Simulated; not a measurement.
# CsH: thermal expansion from first principles

CsH, cubic, space group Fm3̄m (No. 225); a = 6.097 Å. Computed with LDA phonons from the program in the quasi-harmonic approximation.

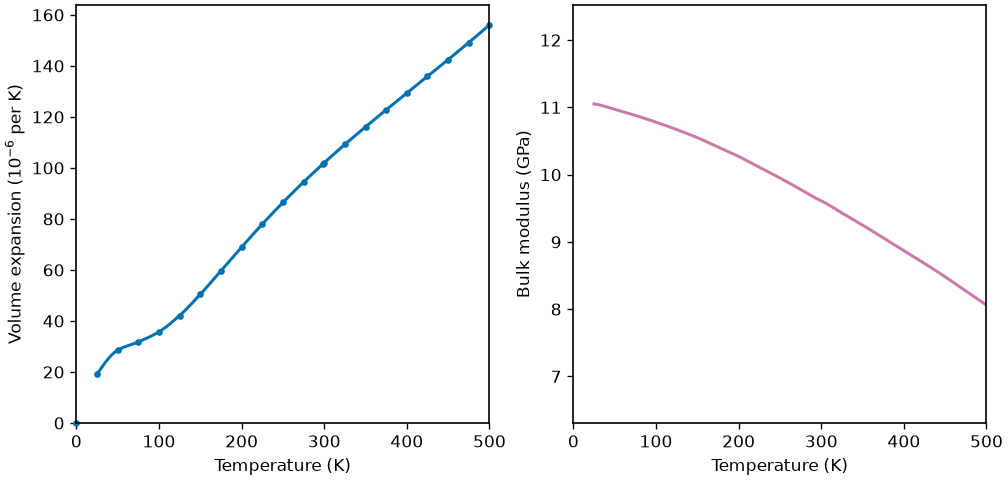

At 300 K the volume grows by 102.0 × 10⁻⁶ per kelvin, which is 34.0 × 10⁻⁶ for a length. The bulk modulus falls from 11.1 GPa near 0 K to 8.1 GPa at 500 K. The quasi-harmonic approximation behind this lets the phonons depend on the volume and on nothing else, which fails near melting.

The run (DFPT phonons and thermal expansion, LDA, CsH, 2 atoms, k-mesh 8×8×8, cutoff 487.2 eV, q-mesh 4×4×4) took 19 min on 2 threads of Arm Neoverse V2, shared host.
